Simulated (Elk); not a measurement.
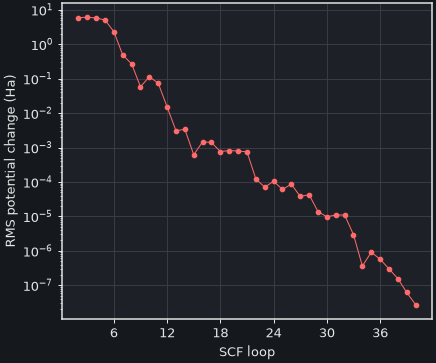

The plot shows the SCF loops of a calculation: RMS potential change. The target for the potential change is 10⁻⁶ Ha, and the program also tests an averaged energy change.

The run: YbN (Fm-3m, 2 atoms in the cell; volume scaled by 1.03), by Elk 11.2.3, patched build, DFT, PBE, all-electron APW+lo, Dirac cores, scalar-relativistic bands; R·Gmax 8, smearing of 0.082 eV, 10×10×10 k-mesh, collinear spins.

How did this run end?

Answer. It converged, after 40 loops. The potential change falls unevenly and jumps up by a factor of two or more twice on the way down. One closing loop follows, which isn't drawn. The state reached needn't be the lowest one.

What is the potential change at the start and at the end?

Answer. It starts near 6 and ends near 3 × 10⁻⁸ Ha.

Timing: the Elk run behind this (2 atoms in its input) took 4.6 min of wall time on one thread (processor not recorded).
